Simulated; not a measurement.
# Field-gradient calculation of K3NaS2O8

The run: field-gradient calculation of K3NaS2O8 (P-3m1, 14 atoms in the cell). Method and program: DFT, PBE, plane waves, PAW, no spin polarisation.

The structure derives from a Materials Project entry. Figures and captions count atoms from 1; the log counts them from 0 in places.

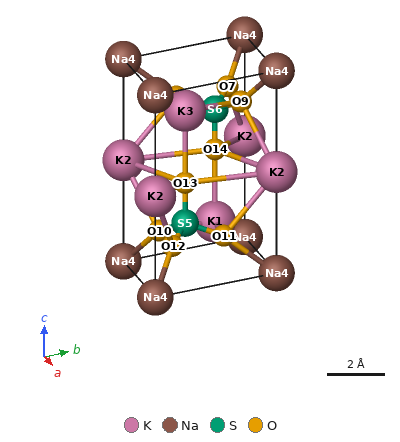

Figure 1. The structure (ball-and-stick view of the cell of the calculation, seen slightly off an axis; atoms are numbered from 1 in the order of the input).

## Input file
```yaml
crystal:
  lattice:
    - [5.76536787, 0.0, 0.0]
    - [-2.882683935, 4.9929550376, 0.0]
    - [0.0, 0.0, 7.412331]
  atoms:
    - { symbol: K, position: [0.3333333333, 0.6666666667, 0.176333] }
    - { symbol: K, position: [0.0, 0.0, 0.5] }
    - { symbol: K, position: [0.6666666667, 0.3333333333, 0.823667] }
    - { symbol: Na, position: [0.0, 0.0, 0.0] }
    - { symbol: S, position: [0.6666666667, 0.3333333333, 0.268306] }
    - { symbol: S, position: [0.3333333333, 0.6666666667, 0.731694] }
    - { symbol: O, position: [0.192383, 0.807617, 0.802768] }
    - { symbol: O, position: [0.192383, 0.384766, 0.802768] }
    - { symbol: O, position: [0.615234, 0.807617, 0.802768] }
    - { symbol: O, position: [0.384766, 0.192383, 0.197232] }
    - { symbol: O, position: [0.807617, 0.615234, 0.197232] }
    - { symbol: O, position: [0.807617, 0.192383, 0.197232] }
    - { symbol: O, position: [0.6666666667, 0.3333333333, 0.466975] }
    - { symbol: O, position: [0.3333333333, 0.6666666667, 0.533025] }
kpoints:
  mp_grid: { grid: [5, 5, 3] }
scf:
  occupations: { method: fermi_dirac, width: 0.02 }
  mixing: { algorithm: anderson, beta: 0.9 }
  n_extra_bands: 4
hamiltonian:
  xc: pbe
  pseudopotentials: { kind: paw, frozen_core: stored }
output:
  forces: true
  stress: true
  populations: true
  efg:
    quadrupole_moments_barn: { K: 0.0603, Na: 0.104, S: -0.0694, O: -0.02558 }
```

Run as:
```bash
dft run input.yaml --threads 1 --pin off --max-ram 3072MiB --backend cpu --events-out ev --progress --plain --runs-dir out
```

## Log
```
scf.n_extra_bands = 4 over 48 filled bands (N_el = 96.0): the run solves 52 bands
Engine: dft, x86_64-unknown-linux-gnu
Pseudopotentials: kind: paw
Pseudopotential: K, paw, valence charge 9, recommended cutoff 420 eV (normal), K.paw
Pseudopotential: Na, paw, valence charge 9, recommended cutoff 420 eV (normal), Na.paw
Pseudopotential: S, paw, valence charge 6, recommended cutoff 420 eV (normal), S.paw
Pseudopotential: O, paw, valence charge 6, recommended cutoff 420 eV (normal), O.paw
Functional definition: PBE
  parameter kappa = 0.804
  parameter beta = 0.06672455060314922
  exchange = pbe_x(kappa = kappa, mu = beta*pi^2/3)
  correlation = pbe_c(beta = beta)
Crystal: 14 atoms, lattice volume = 213.373 Å³
Basis set: ecut = 420 eV, 4201 PW (Γ), exchange–correlation on 80×80×100 points (8 copies of the dense FFT grid, shifted against one another)
Bands: 52, of which v1, the nominal top of the filled ones, is band 48 counted from 1 (47 counted from 0)
Symmetry: 12 space group operations
Space group: P-3m1 (ITA 164), of the structure as read, at distance tolerance 6.0e-5 Å
k-points: 12 of 75
Non-local potential: K, projectors of the file, l = 0: 3, l = 1: 2, l = 2: 2
Non-local potential: Na, projectors of the file, l = 0: 3, l = 1: 2, l = 2: 1
Non-local potential: S, projectors of the file, l = 0: 2, l = 1: 2, l = 2: 2
Non-local potential: O, projectors of the file, l = 0: 2, l = 1: 2, l = 2: 1
PAW form: soft (Blöchl's): semilocal exchange-correlation on the pseudo side does not see the compensation charge
PAW one-centre angular grid: K, 110 points (default); XC on 64 Gauss nodes
PAW one-centre angular grid: Na, 110 points (default); XC on 64 Gauss nodes
PAW one-centre angular grid: S, 110 points (default); XC on 64 Gauss nodes
PAW one-centre angular grid: O, 110 points (default); XC on 64 Gauss nodes
Initial density: superposition of atomic densities (neutral atoms: chi_scale 0, normalization atom), corrected by the library's trained network
Initial wavefunctions: pseudopotential atomic-orbital guess
Functional: x = pbe(κ = 0.804, μ = 0.2195149727645171), c = pbe(β = 0.06672455060314922)
SCF iter   1: F=—  HF=-12449.522771 eV  |F-HF|=—  |Δ(HF+E_count)|=         —  Δρ=1.38e-3  dr2=4.47e-3  ethr=1.77e-3  ⟨swp⟩=8.9  Hψ=3275  notcnv=0
preconditioner: auto → Resta (q_TF=auto, 2.388 Å⁻¹)  ε∞=3.1  [insulator: Δε(μ)=5.322 eV  Ē_g=16.533 eV  σ=0.020 eV  W_gap=1.00  n_scr=52 (ndim 8)  ℏωp=23.8 eV  f_vac=0.084  D(μ)=0.00/eV (n_scr^D=0)  ε∞_Penn≈3.1]
SCF iter   2: F=—  HF=-12449.521485 eV  |F-HF|=—  |Δ(HF+E_count)|=   1.29e-3  Δρ=1.60e-3  dr2=4.09e-3  ethr=4.66e-6  ⟨swp⟩=3.7  Hψ=1519  notcnv=0  κ⁻¹=1.0e0(r=1)
SCF iter   3: F=—  HF=-12449.520651 eV  |F-HF|=—  |Δ(HF+E_count)|=   8.35e-4  Δρ=2.97e-4  dr2=1.77e-4  ethr=4.26e-6  ⟨swp⟩=2.0  Hψ=1126  notcnv=0  κ⁻¹=1.9e-1(r=2)
SCF iter   4: F=—  HF=-12449.520689 eV  |F-HF|=—  |Δ(HF+E_count)|=   3.84e-5  Δρ=7.90e-5  dr2=1.16e-5  ethr=1.84e-7  ⟨swp⟩=2.0  Hψ=1090  notcnv=0  κ⁻¹=1.4e-2(r=3)
SCF iter   5: F=—  HF=-12449.519863 eV  |F-HF|=—  |Δ(HF+E_count)|=   8.26e-4  Δρ=3.98e-5  dr2=2.35e-6  ethr=1.21e-8  ⟨swp⟩=2.0  Hψ=1176  notcnv=0  κ⁻¹=1.4e-3(r=4)
SCF iter   6: F=—  HF=-12449.519863 eV  |F-HF|=—  |Δ(HF+E_count)|=   9.69e-8  Δρ=1.19e-5  dr2=2.23e-7  ethr=2.45e-9  ⟨swp⟩=2.0  Hψ=1152  notcnv=0  κ⁻¹=1.8e-4(r=5)
SCF iter   7: F=-12449.519863 eV  HF=-12449.519863 eV  |F-HF|=4.83e-9  |Δ(HF+E_count)|=   1.87e-7  Δρ=1.77e-6  dr2=6.14e-9  ethr=1.04e-10  ⟨swp⟩=7.1  Hψ=2711  notcnv=0
SCF 1 converged in 7 iterations: F = -12449.519863 eV  dr2 = 6.14e-9
  greatest PAW one-centre occupation: 0.999 electrons in one spin orbital (limit 2), on the Na atom at site 3 (counted from 0), in its partial waves of l = 0
```

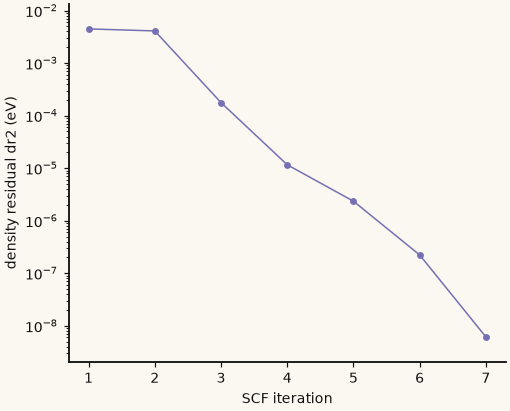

Figure 2. Convergence of the self-consistent field: density residual dr2 against the SCF iteration. The residual falls at every step.

```
SCF converged after 7 iterations
Stability not checked: this state was not tested for a lower state beside it, because the mixer in use, unlike msr1, does not test its closes by its own steps (another_mixer; see scf.mixing.algorithm and scf.lower_state_search)
Free energy (F): -12449.519863 eV
Harris-Foulkes:  -12449.519863 eV  (|F-HF|=4.83e-9)
Internal energy: -12449.519863 eV  (E = F + TS)
E sigma→0 (E₀):  -12449.519863 eV
Fermi energy:    6.001179 eV
--- Per-component energies (eV) ---
  E_band       = -728.418853
  E_kinetic    = 2537.424766
  E_local      = -6685.951690  (includes V_loc(G=0)·N_el)
  E_nonlocal   = 588.775445
  E_hartree    = 2371.036666
  E_xc         = -1236.911400
  E_vxc        = -1483.775944  (∫ρ·V_xc dr)
  E_paw        = -5077.527634  (= ΣΔE_a)
  E_vpaw       = -426.984309  (= ΣTr[D̂ρ^β])
  E_aug_tail   = 0.019612  (compensation charges beyond the density's cutoff)
  E_ewald      = -4946.385628
  E_smearing   = -0.000000  (= −TS)
  E_closure    = -0.000000  (closes the sum)
  Σ components = -12449.519863   (vs F -12449.519863, Δ=0.00e0)
--- Forces (eV/Å), atoms counted from 1 ---
  atom   1  K      0.00000000    -0.00000000     0.05092986
  atom   2  K      0.00000000     0.00000000     0.00000000
  atom   3  K      0.00000000     0.00000000    -0.05092986
  atom   4  Na     0.00000000     0.00000000     0.00000000
  atom   5  S     -0.00000000    -0.00000000     0.04927938
  atom   6  S      0.00000000     0.00000000    -0.04927938
  atom   7  O     -0.17345965     0.10014698     0.10358857
  atom   8  O      0.00000000    -0.20029395     0.10358857
  atom   9  O      0.17345965     0.10014698     0.10358857
  atom  10  O     -0.17345965    -0.10014698    -0.10358857
  atom  11  O      0.00000000     0.20029395    -0.10358857
  atom  12  O      0.17345965    -0.10014698    -0.10358857
  atom  13  O     -0.00000000    -0.00000000     0.19616766
  atom  14  O     -0.00000000     0.00000000    -0.19616766
  max |Σ_I F_I| component: 2.78e-17 eV/Å
--- Stress (GPa, compression-positive) ---
        0.849770       0.000000       0.000000
        0.000000       0.849770      -0.000000
        0.000000      -0.000000       0.918147
  P = ⅓ Tr σ = 0.8726 GPa (8.726 kbar)
--- PAW observables at the nuclei: V_zz in 10²¹ V/m², potentials from the cell's mean, atoms counted from 1 ---
  atom   1  K  V_zz =    +0.234360   η = 0.0000   by run symmetry: allowed   C_q = +0.3417 MHz
            electrostatic potential = -2064.584212 V   contact ρ = none
  atom   2  K  V_zz =    -0.862142   η = 0.0000   by run symmetry: allowed   C_q = -1.2570 MHz
            electrostatic potential = -2064.391387 V   contact ρ = none
  atom   3  K  V_zz =    +0.234360   η = 0.0000   by run symmetry: allowed   C_q = +0.3417 MHz
            electrostatic potential = -2064.584212 V   contact ρ = none
  atom   4  Na V_zz =    -0.004582   η = 0.0000   by run symmetry: allowed   C_q = -0.0115 MHz
            electrostatic potential = -977.237182 V   contact ρ = none
  atom   5  S  V_zz =    -1.395215   η = 0.0000   by run symmetry: allowed   C_q = +2.3413 MHz
            electrostatic potential = -1624.065115 V   contact ρ = none
  atom   6  S  V_zz =    -1.395215   η = 0.0000   by run symmetry: allowed   C_q = +2.3413 MHz
            electrostatic potential = -1624.065115 V   contact ρ = none
  atom   7  O  V_zz =   +13.878120   η = 0.0133   by run symmetry: allowed   C_q = -8.5839 MHz
            electrostatic potential = -619.388818 V   contact ρ = none
  atom   8  O  V_zz =   +13.878120   η = 0.0133   by run symmetry: allowed   C_q = -8.5839 MHz
            electrostatic potential = -619.388818 V   contact ρ = none
  atom   9  O  V_zz =   +13.878120   η = 0.0133   by run symmetry: allowed   C_q = -8.5839 MHz
            electrostatic potential = -619.388818 V   contact ρ = none
  atom  10  O  V_zz =   +13.878120   η = 0.0133   by run symmetry: allowed   C_q = -8.5839 MHz
            electrostatic potential = -619.388818 V   contact ρ = none
  atom  11  O  V_zz =   +13.878120   η = 0.0133   by run symmetry: allowed   C_q = -8.5839 MHz
            electrostatic potential = -619.388818 V   contact ρ = none
  atom  12  O  V_zz =   +13.878120   η = 0.0133   by run symmetry: allowed   C_q = -8.5839 MHz
            electrostatic potential = -619.388818 V   contact ρ = none
  atom  13  O  V_zz =   +13.572097   η = 0.0000   by run symmetry: allowed   C_q = -8.3946 MHz
            electrostatic potential = -619.672534 V   contact ρ = none
  atom  14  O  V_zz =   +13.572097   η = 0.0000   by run symmetry: allowed   C_q = -8.3946 MHz
            electrostatic potential = -619.672534 V   contact ρ = none
--- Band table (eV; the first three rows and the last of 12) ---
  k-point 0: bands = ["-45.9840", "-24.2663", "-24.1683", "-24.1554", "-19.1219", "-19.1098", "-17.9182", "-17.9182", "-17.9033", "-14.9737", "-14.9025", "-14.8854", "-14.8854", "-14.8799", "-14.8799", "-7.8029", "-7.7836", "-7.7836", "-7.7478", "-7.7478", "-7.7408", "-7.6833", "-7.6833", "-7.6758", "-5.1338", "-4.8079", "-2.3020", "-2.3020", "-2.2776", "-2.2776", "-2.2214", "-2.1649", "0.7217", "0.7217", "0.8095", "0.8823", "0.8823", "1.1976", "1.1976", "1.4153", "1.5495", "1.5495", "3.1131", "3.1776", "3.1776", "3.2085", "3.2132", "3.2132", "8.6301", "10.9300", "11.1136", "11.1403"]
  k-point 1: bands = ["-45.9840", "-24.2661", "-24.1686", "-24.1551", "-19.1278", "-19.1075", "-17.9182", "-17.9182", "-17.9036", "-14.9554", "-14.9065", "-14.8866", "-14.8866", "-14.8787", "-14.8787", "-7.8372", "-7.8020", "-7.8020", "-7.7593", "-7.7220", "-7.7220", "-7.7047", "-7.6915", "-7.6915", "-5.0442", "-4.8656", "-2.3607", "-2.3607", "-2.2119", "-2.2119", "-2.1151", "-2.0625", "0.7447", "0.7447", "0.8306", "0.8566", "0.8566", "1.1448", "1.2391", "1.2391", "1.5246", "1.5246", "3.0470", "3.0470", "3.1158", "3.2059", "3.3058", "3.3058", "9.1541", "10.2073", "11.1764", "11.1764"]
  k-point 2: bands = ["-45.9840", "-24.2657", "-24.1669", "-24.1558", "-19.1234", "-19.1094", "-17.9183", "-17.9144", "-17.9077", "-14.9673", "-14.9093", "-14.8991", "-14.8892", "-14.8868", "-14.8804", "-7.8132", "-7.7912", "-7.7797", "-7.7292", "-7.7176", "-7.7001", "-7.6861", "-7.6788", "-7.6766", "-5.0178", "-4.7719", "-2.4457", "-2.3194", "-2.2964", "-2.2374", "-2.2007", "-2.1111", "0.6508", "0.7256", "0.7312", "0.9052", "1.0023", "1.1047", "1.1786", "1.3488", "1.3938", "1.5193", "2.9985", "3.0730", "3.1045", "3.1677", "3.1994", "3.2724", "9.0658", "10.8785", "11.2394", "11.3580"]
  k-point 11: bands = ["-45.9840", "-24.2644", "-24.1615", "-24.1588", "-19.1218", "-19.1171", "-17.9192", "-17.9151", "-17.9070", "-14.9588", "-14.9307", "-14.9230", "-14.8967", "-14.8827", "-14.8796", "-7.8242", "-7.8053", "-7.7742", "-7.7345", "-7.7072", "-7.6875", "-7.6588", "-7.6536", "-7.6418", "-4.7123", "-4.6960", "-2.6385", "-2.4077", "-2.2590", "-2.2240", "-2.0138", "-1.9975", "0.5459", "0.6030", "0.6330", "0.7936", "0.9673", "1.0257", "1.1089", "1.2605", "1.2788", "1.3713", "2.8275", "2.8650", "3.0025", "3.1163", "3.1590", "3.2046", "10.8862", "11.0536", "11.4369", "11.6732"]
--- Löwdin populations: 14 sites ---
  site symbol       q [e]
     0      K      8.1836
     1      K      8.1767
     2      K      8.1836
     3     Na      8.2269
     4      S      3.5630
     5      S      3.5630
     6      O      6.8695
     7      O      6.8695
     8      O      6.8695
     9      O      6.8695
    10      O      6.8695
    11      O      6.8695
    12      O      6.8182
    13      O      6.8182
  spilling = 0.013019 (of n_electrons = 96.000000)
```

## File populations.tsv
```
# site	symbol	l	j	q
# orbitals = lowdin
# n_electrons = 96.000000
# spilling = 0.013019
0	K	0_3S	-	1.984448
0	K	0_4S	-	0.213990
0	K	1_3P	-	5.985157
1	K	0_3S	-	1.986150
1	K	0_4S	-	0.202668
1	K	1_3P	-	5.987842
2	K	0_3S	-	1.984448
2	K	0_4S	-	0.213990
2	K	1_3P	-	5.985157
3	Na	0_2S	-	1.983690
3	Na	0_3S	-	0.246676
3	Na	1_2P	-	5.996547
4	S	0_3S	-	0.992000
4	S	1_3P	-	2.570999
5	S	0_3S	-	0.992000
5	S	1_3P	-	2.570999
6	O	0_2S	-	1.772244
6	O	1_2P	-	5.097253
7	O	0_2S	-	1.772244
7	O	1_2P	-	5.097253
8	O	0_2S	-	1.772244
8	O	1_2P	-	5.097253
9	O	0_2S	-	1.772244
9	O	1_2P	-	5.097253
10	O	0_2S	-	1.772244
10	O	1_2P	-	5.097253
11	O	0_2S	-	1.772244
11	O	1_2P	-	5.097253
12	O	0_2S	-	1.772299
12	O	1_2P	-	5.045916
13	O	0_2S	-	1.772299
13	O	1_2P	-	5.045916
```

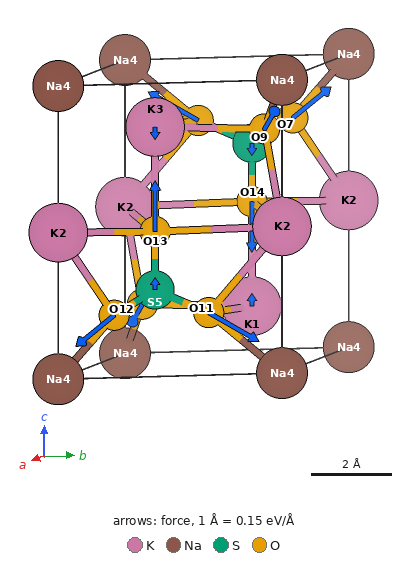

Figure 3. Forces on the atoms as blue arrows (ball-and-stick view of the cell of the calculation, seen slightly off an axis; atoms are numbered from 1 in the order of the input). The largest act on O7, O8, O9, O10, O11, O12 (0.23 eV/Å); O13, O14 (0.20 eV/Å). The geometry is not a stationary point of this energy.

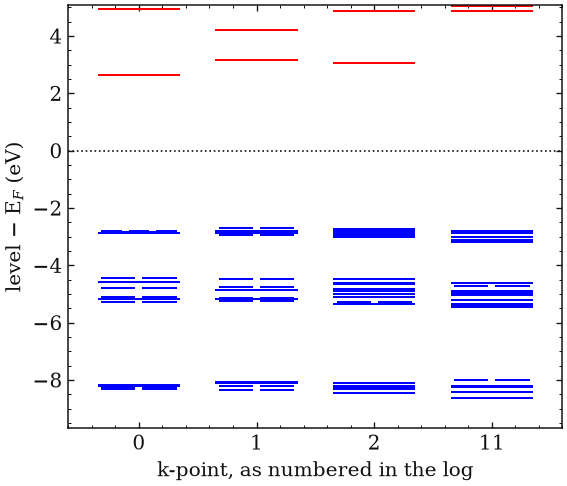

Figure 4. Kohn–Sham levels near the Fermi level (dotted) at the few k-points that the log prints; levels within 0.02 eV of each other stand side by side. Among these points the highest filled and lowest empty levels are 5.32 eV apart, which is the gap on the mesh.

## Key numbers

- outcome: converged
- space group (tolerance 0.01 Å): P-3m1 (164)
- electrons treated: 96
- free energy: −12449.5199 eV
- Fermi energy: 6.001 eV
- gap on the k-point mesh: 5.32 eV
- pressure: 0.87 GPa
- field gradient V_zz (10²¹ V/m²): K 0.23, K −0.86, K 0.23, Na −0.0046, S −1.40, S −1.40, O 13.88, O 13.88 (the first 8 of 14 sites)
- largest force (length of the vector), held atoms and coordinates included: 0.225 eV/Å
- hardware: 1 thread of AMD EPYC (Zen 4), 64 GiB of memory available, shared host
- wall time: 5.6 s
- peak memory: 0.51 GiB

## Notes

Settings chosen away from the usual ones: scf.mixing.algorithm = "anderson", scf.mixing.beta = 0.9, scf.n_extra_bands = 4.
